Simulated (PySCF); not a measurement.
# M06-L/def2-TZVPPD run of H2Se (SMILES [SeH2])

Aim: the vertical ionisation energy of H2Se at M06-L/def2-TZVPPD, from 2 runs. Input form: a Python script.

The calculation is run with PySCF 2.14.0.

1 further run of the same task is left out (set aside as unsound or not needed).

**Measured values to compare with.**

From NIST CCCBDB, for the gas: dipole moment 0.63 D.

The runs below are set against these values where they give the same quantity.

## 1. The molecule

H2Se: 3 atoms, total charge 0, spin state singlet. SMILES: `[SeH2]`. The shape is that of a PBE0-D4/def2-TZVP optimisation.

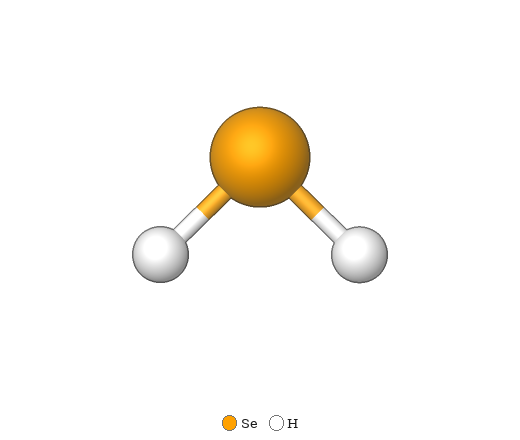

The structure, seen from a chosen angle (selenium orange, hydrogen white).

## 2. A single-point energy at M06-L/def2-TZVPPD

Input file start.xyz:

```xyz
3

Se     0.560660    -0.274700     0.280190
H      0.045430     1.091880     0.143880
H     -0.606090    -0.817190    -0.424060
```

Input file input.py:

```python
from pyscf import gto, dft

molecule = gto.M(
    atom='start.xyz',
    max_memory=1860,
    verbose=3,
    basis='def2-tzvppd',
)

myscf = dft.RKS(molecule)
myscf.xc = 'm06-l'
myscf.conv_tol = 1e-10
myscf.grids.level = 5
myscf.kernel()
if not myscf.converged:
    myscf = myscf.newton().run(myscf.mo_coeff, myscf.mo_occ)

e_tot = myscf.e_tot
print('Final energy', e_tot)
```

Started as:

```console
$ OMP_NUM_THREADS=1 python input.py
```

The program printed:

```text
converged SCF energy = -2402.67448763399
Final energy -2402.6744876339876
```

Run time: 13 s. Hardware: 1 thread of Arm Neoverse V1, shared host; peak memory 0.48 GiB.

## 3. The doublet cation

Input file run.py:

```python
from pyscf import gto, dft

molecule = gto.M(
    atom=[
    ('Se', (0.560660, -0.274700, 0.280190)),
    ('H', (0.045430, 1.091880, 0.143880)),
    ('H', (-0.606090, -0.817190, -0.424060)),
],
    verbose=3,
    charge=1,
    spin=1,
    max_memory=1860,
    basis='def2-tzvppd',
)

calc0 = dft.UKS(molecule, xc='m06-l')
calc0.conv_tol = 1e-10
calc0.grids.level = 5
calc0.kernel()
if not calc0.converged:
    calc0 = calc0.newton().run(calc0.mo_coeff, calc0.mo_occ)

energy = calc0.e_tot
print('E = %.10f Eh' % energy)
```

Started as:

```console
$ OMP_NUM_THREADS=1 python run.py
```

The program printed:

```text
WARN: HOMO -0.253293774105246 >= LUMO -0.253293774105251

converged SCF energy = -2402.3223402009  <S^2> = 0.7549537  2S+1 = 2.0049476
E = -2402.3223402009 Eh
```

Wall time 26 s (1 thread of Arm Neoverse V1, shared host); peak memory 0.48 GiB.

## 4. What came out

Level: M06-L/def2-TZVPPD.

```
                                          quantity           value
                        singlet H2Se: total energy  -2402.67449 Eh
                       singlet H2Se: dipole moment          0.66 D
                         singlet H2Se: HOMO energy        -6.02 eV
                         singlet H2Se: LUMO energy        -0.39 eV
                       singlet H2Se: HOMO–LUMO gap         5.62 eV
                      doublet cation: total energy  -2402.32234 Eh
doublet cation: HOMO energy (highest over α and β)       -15.70 eV
 doublet cation: LUMO energy (lowest over α and β)       -13.35 eV
                              doublet cation: ⟨S²⟩           0.755
vertical ionisation energy (to the doublet cation)        9.582 eV
```

Removing an electron at fixed nuclei costs 9.58 eV (221 kcal/mol). The negative HOMO energy of the first species, 6.02 eV, lies 3.57 eV below that difference. At M06-L/def2-TZVPPD: Experiment gives 0.63 D for the dipole moment (NIST CCCBDB), so the computed value is 0.03 D (4 %) too high. Mulliken charges (doublet cation) run from +0.28 on H2 to +0.44 on Se1; in a basis this large or diffuse they mean little.
